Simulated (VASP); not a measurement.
**A VASP study of ZnSb (r2SCAN): structure first, properties next**

What structure and properties does r2SCAN give ZnSb, and how near are they to the measured ones? The steps: full relaxation (r2SCAN), single point with fields (r2SCAN), band structure (r2SCAN), density of states (r2SCAN), optical spectrum (r2SCAN), volume scan with r2SCAN and fit for r2SCAN. Left out of this account: 1 further run (phonons: its modes failed a check). The start is a cell from a database of measured crystal structures.

Main program and level: VASP 6.6.1; r2SCAN; plane waves and PAW (Zn, Sb).

**Measured values to reproduce.**

“Thermal and Vibrational Properties of Thermoelectric ZnSb - Exploring the Origin of Low Thermal Conductivity” (2015, arxiv:1502.05901) reports for ZnSb, orthorhombic ZnSb, by powder XRD, Rietveld (polycrystalline powder, 300 K): lattice constant a (a at room temperature) 6.2055 ± 0.0002 Å; lattice constant b (b at room temperature) 7.746 ± 0.0002 Å; lattice constant c (c at room temperature) 8.1026 ± 0.0002 Å.

## 1. The starting structure

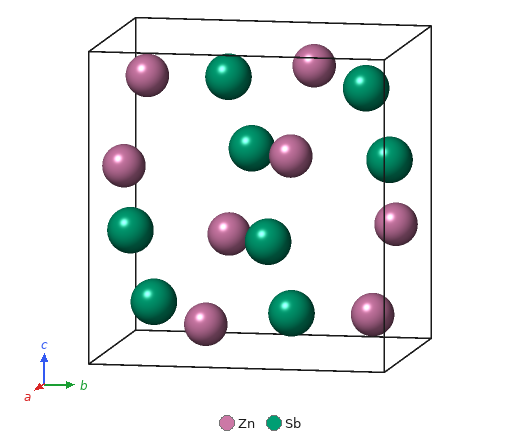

The starting structure, seen slightly off an axis (zinc pink, antimony teal).

Structure file:

```xyz
16
Lattice="6.2180 0.0000 0.0000 0.0000 7.7410 0.0000 0.0000 0.0000 8.1150" Properties=species:S:1:pos:R:3 pbc="T T T"
Zn    2.8224    0.8631    7.0381
Zn    0.2866    6.8779    2.9806
Zn    5.9314    3.0074    1.0769
Zn    3.3956    4.7336    5.1344
Zn    3.3956    6.8779    1.0769
Zn    5.9314    0.8631    5.1344
Zn    0.2866    4.7336    7.0381
Zn    2.8224    3.0074    2.9806
Sb    0.8830    0.6510    0.8789
Sb    2.2260    7.0900    4.9364
Sb    3.9920    3.2195    7.2361
Sb    5.3350    4.5215    3.1786
Sb    5.3350    7.0900    7.2361
Sb    3.9920    0.6510    3.1786
Sb    2.2260    4.5215    0.8789
Sb    0.8830    3.2195    4.9364
```

## 2. Full relaxation (r2SCAN)

The start need not lie at this functional's minimum. ISIF = 3 frees volume, shape and positions, and EDIFFG sets the threshold on forces and stress at which the search stops. r2SCAN adds the kinetic-energy density, costs more than a GGA and is run with LASPH.

The input, INCAR:

```
SYSTEM = ZnSb
PREC = Accurate
ENCUT = 400
EDIFF = 1E-06
NELM = 100
ISMEAR = 0
SIGMA = 0.05
LREAL = .FALSE.
ALGO = Normal
METAGGA = R2SCAN
LASPH = .TRUE.
NBANDS = 84
LORBIT = 11
LWAVE = .FALSE.
LCHARG = .FALSE.
KPAR = 4
NCORE = 2
IBRION = 2
NSW = 60
ISIF = 3
EDIFFG = -0.01
```

The input, POSCAR:

```
ZnSb
1.0
    6.2180000000      0.0000000000      0.0000000000
    0.0000000000      7.7410000000      0.0000000000
    0.0000000000      0.0000000000      8.1150000000
Zn Sb
8 8
Direct
    0.4539000000      0.1115000000      0.8673000000
    0.0461000000      0.8885000000      0.3673000000
    0.9539000000      0.3885000000      0.1327000000
    0.5461000000      0.6115000000      0.6327000000
    0.5461000000      0.8885000000      0.1327000000
    0.9539000000      0.1115000000      0.6327000000
    0.0461000000      0.6115000000      0.8673000000
    0.4539000000      0.3885000000      0.3673000000
    0.1420000000      0.0841000000      0.1083000000
    0.3580000000      0.9159000000      0.6083000000
    0.6420000000      0.4159000000      0.8917000000
    0.8580000000      0.5841000000      0.3917000000
    0.8580000000      0.9159000000      0.8917000000
    0.6420000000      0.0841000000      0.3917000000
    0.3580000000      0.5841000000      0.1083000000
    0.1420000000      0.4159000000      0.6083000000
```

The input, KPOINTS:

```
Automatic mesh
0
Gamma
4 3 3
0 0 0
```

The projector-augmented-wave data sets are Zn and Sb (PBE family, release 64).

The run is started by

```sh
$ mpirun -np 8 vasp_std
```

What it wrote:

```text
[banner, memory and clock lines left out]
running    8 mpi-ranks, on    1 nodes
 distrk:  each k-point on    2 cores,    4 groups
 distr:  one band on    2 cores,    1 groups

 POSCAR found type information on POSCAR ZnSb
 POSCAR found :  2 types and      16 ions
|                                                                             |
|               ----> ADVICE to this user running VASP <----                  |
|                                                                             |
|     You enforced a specific xc type in the INCAR file but a different       |
|     [... a line on the potential file left out ...]
|     I HOPE YOU KNOW WHAT YOU ARE DOING!                                     |
|                                                                             |

 LDA part: xc-table for (None), standard interpolation
 POSCAR, INCAR and KPOINTS ok, starting setup
 FFT: planning ... GRIDC
 FFT: planning ... GRID_SOFT
 FFT: planning ... GRID
 WAVECAR not read
 entering main loop
       N       E                     dE             d eps       ncg     rms          rms(c)
DAV:   1     0.644589375799E+03    0.64459E+03   -0.50634E+04  2016   0.150E+03
DAV:   2    -0.191534224471E+03   -0.83612E+03   -0.80992E+03  2040   0.372E+02
DAV:   3    -0.290629131488E+03   -0.99095E+02   -0.96056E+02  2180   0.129E+02
DAV:   4    -0.294894125462E+03   -0.42650E+01   -0.42215E+01  2300   0.260E+01
DAV:   5    -0.294948834495E+03   -0.54709E-01   -0.54633E-01  2336   0.272E+00    0.954E+00
DAV:   6    -0.277784679601E+03    0.17164E+02   -0.11505E+01  2400   0.333E+01    0.921E+00
DAV:   7    -0.277643421418E+03    0.14126E+00   -0.12932E+00  2320   0.841E+00    0.589E+00
DAV:   8    -0.277749440820E+03   -0.10602E+00   -0.61181E-01  2240   0.545E+00    0.135E+00
DAV:   9    -0.277736141312E+03    0.13300E-01   -0.14507E-01  2320   0.382E+00    0.354E-01
DAV:  10    -0.277737368902E+03   -0.12276E-02   -0.11521E-02  2128   0.506E-01    0.215E-01
DAV:  11    -0.277736936836E+03    0.43207E-03   -0.36228E-03  2580   0.451E-01    0.389E-02
DAV:  12    -0.277736974328E+03   -0.37492E-04   -0.57457E-04  2236   0.157E-01    0.402E-02
DAV:  13    -0.277736852120E+03    0.12221E-03   -0.10959E-04  2296   0.108E-01    0.198E-02
DAV:  14    -0.277736833079E+03    0.19041E-04   -0.33506E-05  2168   0.317E-02    0.966E-03
DAV:  15    -0.277736839985E+03   -0.69066E-05   -0.65880E-06  2188   0.246E-02    0.344E-03
DAV:  16    -0.277736844231E+03   -0.42462E-05   -0.67777E-07  1136   0.283E-03    0.111E-03
DAV:  17    -0.277736842559E+03    0.16729E-05   -0.19878E-07  1128   0.352E-03    0.996E-04
DAV:  18    -0.277736843692E+03   -0.11338E-05   -0.13666E-07  1124   0.383E-03    0.244E-04
DAV:  19    -0.277736843893E+03   -0.20089E-06   -0.42018E-08  1104   0.629E-04
   1 F= -.27773684E+03 E0= -.27773684E+03  d E =-.277737E+03
 curvature:   0.00 expect dE= 0.000E+00 dE for cont linesearch  0.000E+00
 trial: gam= 0.00000 g(F)=  0.357E-01 g(S)=  0.150E-02 ort = 0.000E+00 (trialstep = 0.100E+01)
 search vector abs. value=  0.372E-01
 bond charge predicted
       N       E                     dE             d eps       ncg     rms          rms(c)
DAV:   1    -0.277752818910E+03   -0.15975E-01   -0.65057E+00  2100   0.913E+00    0.502E-01
DAV:   2    -0.277767033510E+03   -0.14215E-01   -0.60779E-02  2240   0.141E+00    0.268E-01
DAV:   3    -0.277766331255E+03    0.70226E-03   -0.26712E-03  2192   0.280E-01    0.124E-01
DAV:   4    -0.277766191517E+03    0.13974E-03   -0.52850E-04  2200   0.121E-01    0.184E-02
DAV:   5    -0.277766207000E+03   -0.15483E-04   -0.13717E-04  2188   0.809E-02    0.132E-02
DAV:   6    -0.277766198410E+03    0.85900E-05   -0.59308E-06  2124   0.176E-02    0.796E-03
DAV:   7    -0.277766195416E+03    0.29943E-05   -0.94712E-07  1196   0.904E-03    0.955E-04
DAV:   8    -0.277766195439E+03   -0.23532E-07   -0.76271E-07  1092   0.597E-03
   2 F= -.27776620E+03 E0= -.27776620E+03  d E =-.293515E-01
[... from here on, the cycles between the ionic steps are left out ...]
   3 F= -.27777933E+03 E0= -.27777933E+03  d E =-.424863E-01
   4 F= -.27778038E+03 E0= -.27778038E+03  d E =-.435402E-01
   5 F= -.27779525E+03 E0= -.27779525E+03  d E =-.148676E-01
   6 F= -.27779872E+03 E0= -.27779872E+03  d E =-.183378E-01
   7 F= -.27779896E+03 E0= -.27779896E+03  d E =-.185806E-01
   8 F= -.27780931E+03 E0= -.27780931E+03  d E =-.103430E-01
   9 F= -.27781621E+03 E0= -.27781621E+03  d E =-.172447E-01
  10 F= -.27781658E+03 E0= -.27781658E+03  d E =-.176105E-01
  11 F= -.27781826E+03 E0= -.27781826E+03  d E =-.168291E-02
  12 F= -.27781872E+03 E0= -.27781872E+03  d E =-.214289E-02
  13 F= -.27782095E+03 E0= -.27782095E+03  d E =-.223409E-02
  14 F= -.27782108E+03 E0= -.27782108E+03  d E =-.236677E-02
  15 F= -.27782264E+03 E0= -.27782264E+03  d E =-.155479E-02
  16 F= -.27782496E+03 E0= -.27782496E+03  d E =-.387828E-02
  17 F= -.27782571E+03 E0= -.27782571E+03  d E =-.746716E-03
  18 F= -.27782631E+03 E0= -.27782631E+03  d E =-.134566E-02
  19 F= -.27782639E+03 E0= -.27782639E+03  d E =-.142871E-02
  20 F= -.27782655E+03 E0= -.27782655E+03  d E =-.158700E-02
  21 F= -.27782718E+03 E0= -.27782718E+03  d E =-.631168E-03
  22 F= -.27782810E+03 E0= -.27782810E+03  d E =-.154964E-02
  23 F= -.27782824E+03 E0= -.27782824E+03  d E =-.137601E-03
 trial-energy change:   -0.000138  1 .order   -0.000227   -0.000295   -0.000159
 step:   1.1173(harm=  1.1173)  dis= 0.00101  next Energy=  -277.828419 (dE=-0.319E-03)
 bond charge predicted
       N       E                     dE             d eps       ncg     rms          rms(c)
DAV:   1    -0.277829520186E+03   -0.12826E-02   -0.30197E-02  2472   0.122E+00    0.267E-01
DAV:   2    -0.277828273981E+03    0.12462E-02   -0.60626E-03  2332   0.799E-01    0.994E-02
DAV:   3    -0.277828209455E+03    0.64526E-04   -0.22283E-04  2180   0.688E-02    0.537E-02
DAV:   4    -0.277828207454E+03    0.20009E-05   -0.70835E-05  2148   0.365E-02    0.611E-03
DAV:   5    -0.277828212574E+03   -0.51196E-05   -0.14670E-05  2184   0.283E-02    0.568E-03
DAV:   6    -0.277828216581E+03   -0.40070E-05   -0.12399E-06  1100   0.448E-03    0.356E-03
DAV:   7    -0.277828222991E+03   -0.64102E-05   -0.67606E-07  1076   0.683E-03    0.107E-03
DAV:   8    -0.277828224500E+03   -0.15094E-05   -0.68168E-07  1020   0.531E-03    0.112E-03
DAV:   9    -0.277828224247E+03    0.25371E-06   -0.60804E-08  1020   0.117E-03
  24 F= -.27782822E+03 E0= -.27782822E+03  d E =-.124534E-03
 curvature:  -0.72 expect dE=-0.270E-04 dE for cont linesearch -0.128E-06
 trial: gam= 0.05918 g(F)=  0.327E-04 g(S)=  0.480E-05 ort = 0.114E-04 (trialstep = 0.637E+00)
 search vector abs. value=  0.414E-04
 reached required accuracy - stopping structural energy minimisation
```

Wall time 34 min (8 MPI ranks of Intel Xeon Platinum 8375C at 2.90GHz (Ice Lake), shared host); peak memory 2.6 GiB.

Lines that name or quote the potential files are left out of all logs, and their timing lines are given in words.

From OUTCAR (step 2):

```text
ion  position               nearest neighbor table
   1  0.454  0.111  0.867-  11 2.64  10 2.66   9 2.76   5 2.82  13 2.94
   2  0.046  0.889  0.367-  12 2.64   9 2.66  10 2.76   6 2.82  14 2.94
   3  0.954  0.389  0.133-   9 2.64  12 2.66  11 2.76   7 2.82  15 2.94
   4  0.546  0.611  0.633-  10 2.64  11 2.66  12 2.76   8 2.82  16 2.94
   5  0.546  0.889  0.133-  15 2.64  14 2.66  13 2.76   1 2.82   9 2.94
   6  0.954  0.111  0.633-  16 2.64  13 2.66  14 2.76   2 2.82  10 2.94
   7  0.046  0.611  0.867-  13 2.64  16 2.66  15 2.76   3 2.82  11 2.94
   8  0.454  0.389  0.367-  14 2.64  15 2.66  16 2.76   4 2.82  12 2.94
   9  0.142  0.084  0.108-   3 2.64   2 2.66   1 2.76  13 2.81   5 2.94
  10  0.358  0.916  0.608-   4 2.64   1 2.66   2 2.76  14 2.81   6 2.94
  11  0.642  0.416  0.892-   1 2.64   4 2.66   3 2.76  15 2.81   7 2.94
  12  0.858  0.584  0.392-   2 2.64   3 2.66   4 2.76  16 2.81   8 2.94
  13  0.858  0.916  0.892-   7 2.64   6 2.66   5 2.76   9 2.81   1 2.94
  14  0.642  0.084  0.392-   8 2.64   5 2.66   6 2.76  10 2.81   2 2.94
  15  0.358  0.584  0.108-   5 2.64   8 2.66   7 2.76  11 2.81   3 2.94
  16  0.142  0.416  0.608-   6 2.64   7 2.66   8 2.76  12 2.81   4 2.94

  LATTYP: Found a simple orthorhombic cell.
 ALAT       =     6.2180000000
 B/A-ratio  =     1.2449340624
 C/A-ratio  =     1.3050820199

 Subroutine GETGRP returns: Found  8 space group operations
 (whereof  2 operations were pure point group operations)

The static configuration has the point symmetry S_2 .
 The point group associated with its full space group is D_2h.

 Found     12 irreducible k-points:

   k-points           NKPTS =     12   k-points in BZ     NKDIM =     12   number of bands    NBANDS=     84

   dimension x,y,z NGX =    42 NGY =   50 NGZ =   54
   dimension x,y,z NGXF=    84 NGYF=  100 NGZF=  108

   ENCUT  =  400.0 eV  29.40 Ry    5.42 a.u.  10.14 12.62 13.23*2*pi/ulx,y,z

   NELECT =     136.0000    total number of electrons

 k-points in reciprocal lattice and weights: Automatic mesh
   0.00000000  0.00000000  0.00000000       0.028
   0.25000000  0.00000000  0.00000000       0.056
   0.50000000  0.00000000  0.00000000       0.028
   0.00000000  0.33333333  0.00000000       0.056
   0.25000000  0.33333333  0.00000000       0.111
   0.50000000  0.33333333  0.00000000       0.056
   0.00000000  0.00000000  0.33333333       0.056
   0.25000000  0.00000000  0.33333333       0.111
   0.50000000  0.00000000  0.33333333       0.056
   0.00000000  0.33333333  0.33333333       0.111
   0.25000000  0.33333333  0.33333333       0.222
   0.50000000  0.33333333  0.33333333       0.111

 average (electrostatic) potential at core
       1 -40.4168       2 -40.4168       3 -40.4168       4 -40.4168       5 -40.4168
       6 -40.4168       7 -40.4168       8 -40.4168       9 -92.7788      10 -92.7788
      11 -92.7788      12 -92.7788      13 -92.7788      14 -92.7788      15 -92.7788
      16 -92.7788

 E-fermi :   5.0443

 k-point     1 :       0.0000    0.0000    0.0000
  band No.  band energies     occupation
    ...
     64       3.1408      2.00000
     65       3.2931      2.00000
     66       3.7288      2.00000
     67       3.9565      2.00000
     68       4.0063      2.00000
     69       5.6241      0.00000
     70       6.2563      0.00000
     71       6.5050      0.00000
     72       6.8312      0.00000
     73       6.8479      0.00000
    ...

 k-point     2 :       0.2500    0.0000    0.0000
  band No.  band energies     occupation
    ...
     64       3.5741      2.00000
     65       3.8237      2.00000
     66       4.1916      2.00000
     67       4.2787      2.00000
     68       4.6014      2.00000
     69       5.7460      0.00000
     70       5.9676      0.00000
     71       6.4259      0.00000
     72       6.5926      0.00000
     73       6.6736      0.00000
    ...

 k-point     3 :       0.5000    0.0000    0.0000
  band No.  band energies     occupation
    ...
     64       3.7201      2.00000
     65       4.2771      2.00000
     66       4.2771      2.00000
     67       4.8303      2.00000
     68       4.8303      2.00000
     69       5.5302      0.00000
     70       5.5302      0.00000
     71       6.4792      0.00000
     72       6.4792      0.00000
     73       6.9694      0.00000
    ...

  Total       -0.0219606     -0.0286846     -0.0169126      0.0000000      0.0000000      0.0000000
  in kB       -0.0901162     -0.1177084     -0.0694016      0.0000000      0.0000000      0.0000000
  external PRESSURE =      -0.0924087 kB  Pullay stress =       0.0000000 kB

  energy-cutoff  :      400.00
  volume of cell :      390.44
      direct lattice vectors                 reciprocal lattice vectors
     6.216622471 -0.000000000  0.000000000     0.160859052  0.000000000  0.000000000
    -0.000000000  7.736701161  0.000000000     0.000000000  0.129254055  0.000000000
     0.000000000  0.000000000  8.117864358     0.000000000  0.000000000  0.123185108

 POSITION                                       TOTAL-FORCE (eV/Angst)
 -----------------------------------------------------------------------------------
      2.88198      0.81015      7.07480         0.005057     -0.006946     -0.002842
      0.22633      6.92656      3.01586        -0.005057      0.006946     -0.002842
      5.99029      3.05820      1.04307         0.005057      0.006946      0.002842
      3.33464      4.67850      5.10200        -0.005057     -0.006946      0.002842
      3.33464      6.92656      1.04307        -0.005057      0.006946      0.002842
      5.99029      0.81015      5.10200         0.005057     -0.006946      0.002842
      0.22633      4.67850      7.07480        -0.005057     -0.006946     -0.002842
      2.88198      3.05820      3.01586         0.005057      0.006946     -0.002842
      0.88471      0.64866      0.87869         0.000909     -0.001231     -0.000643
      2.22360      7.08804      4.93762        -0.000909      0.001231     -0.000643
      3.99302      3.21969      7.23917         0.000909      0.001231      0.000643
      5.33192      4.51701      3.18024        -0.000909     -0.001231      0.000643
      5.33192      7.08804      7.23917        -0.000909      0.001231      0.000643
      3.99302      0.64866      3.18024         0.000909     -0.001231      0.000643
      2.22360      4.51701      0.87869        -0.000909     -0.001231     -0.000643
      0.88471      3.21969      4.93762         0.000909      0.001231     -0.000643
 -----------------------------------------------------------------------------------
    total drift:                                0.000000      0.000000     -0.000000

  FREE ENERGIE OF THE ION-ELECTRON SYSTEM (eV)
  ---------------------------------------------------
  free  energy   TOTEN  =      -277.8282242466 eV

  energy  without entropy=     -277.8282242466  energy(sigma->0) =     -277.82822425

 reached required accuracy - stopping structural energy minimisation

 total charge
# of ion       s       p       d       tot
------------------------------------------
    1        0.586   0.406   9.750  10.741
    2        0.586   0.406   9.750  10.741
    3        0.586   0.406   9.750  10.741
    4        0.586   0.406   9.750  10.741
    5        0.586   0.406   9.750  10.741
    6        0.586   0.406   9.750  10.741
    7        0.586   0.406   9.750  10.741
    8        0.586   0.406   9.750  10.741
    9        1.121   1.308   0.031   2.460
   10        1.121   1.308   0.031   2.460
   11        1.121   1.308   0.031   2.460
   12        1.121   1.308   0.031   2.460
   13        1.121   1.308   0.031   2.460
   14        1.121   1.308   0.031   2.460
   15        1.121   1.308   0.031   2.460
   16        1.121   1.308   0.031   2.460
--------------------------------------------------
tot         13.653  13.712  78.247 105.612

[... 3 further parts left out ...]
```

CONTCAR:

```
ZnSb
   1.00000000000000
     6.2166224711679847   -0.0000000000000000    0.0000000000000000
    -0.0000000000000000    7.7367011607422169    0.0000000000000000
     0.0000000000000000    0.0000000000000000    8.1178643577765204
  Zn              Sb
     8     8
Direct
     0.4635922418979262    0.1047146189565132    0.8715094253000455
     0.0364077581020739    0.8952853810434868    0.3715094253000454
     0.9635922418979261    0.3952853810434869    0.1284905746999546
     0.5364077581020739    0.6047146189565132    0.6284905746999545
     0.5364077581020739    0.8952853810434868    0.1284905746999545
     0.9635922418979261    0.1047146189565132    0.6284905746999545
     0.0364077581020739    0.6047146189565132    0.8715094253000455
     0.4635922418979262    0.3952853810434869    0.3715094253000454
     0.1423131240713234    0.0838419336365614    0.1082418470016272
     0.3576868759286766    0.9161580663634382    0.6082418470016270
     0.6423131240713236    0.4161580663634386    0.8917581529983730
     0.8576868759286764    0.5838419336365618    0.3917581529983727
     0.8576868759286764    0.9161580663634382    0.8917581529983730
     0.6423131240713236    0.0838419336365614    0.3917581529983727
     0.3576868759286766    0.5838419336365618    0.1082418470016272
     0.1423131240713234    0.4161580663634386    0.6082418470016270
```

The gap is read on the k-mesh alone, so it is an upper bound where the band edges lie off the mesh. The PAW data sets were made with PBE, which is usual practice but a small mismatch for other functionals. The run keeps the 8 symmetry operations of its start, so it cannot find a distortion of lower symmetry.

(Part 1 of 6 ends here.)

[Lines on the potential files, build, host, timing and source positions are cut from VASP's logs without a mark.]

[Logs are printed without paths, hosts, clocks, repeated set-up lines and the standing remarks that a program may print on its own settings, such as how far it seeks lower states.]

[Hosts, paths, dates, database ids (printed as entryN), source tags and the programs' standing remarks are cut or masked in the printed files.]

[A measured line is paired with the nearest computed mode of its activity, which favours agreement.]

[In band tables of VASP the shares of atoms and orbitals are scaled to a sum of 1 inside the atoms' spheres.]
